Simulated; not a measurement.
# Which axis? Three views of BaPbO₃

BaPbO₃ (space group P4/mbm, No. 127), a = 5.993 Å and c = 4.361 Å. Cell and atoms were relaxed with PBEsol.

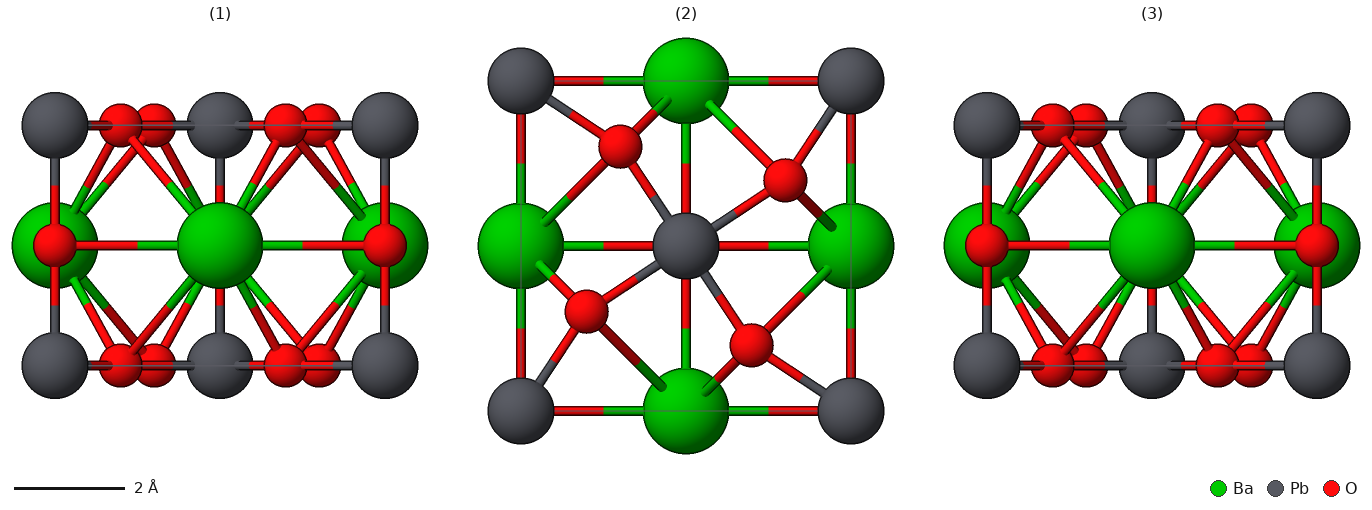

## Exercises

1. Which panel looks down c?

## Answers

1. Panel (2). Down c the outline of a tetragonal cell is a square, 5.99 Å on a side. The other two show rectangles of 5.99 by 4.36 Å.

Atoms that lie behind one another merge in such a view: the 27 balls drawn show at 17 places down a, 17 places down b and 13 places down c.

Whether BaPbO₃ takes this structure at room conditions isn't tested here.

The run (cell relaxation, PBEsol, BaPbO3, 10 atoms, k-mesh 8×6×6, cutoff 420 eV) took 56 s on 4 threads of Arm Neoverse V2, shared host.
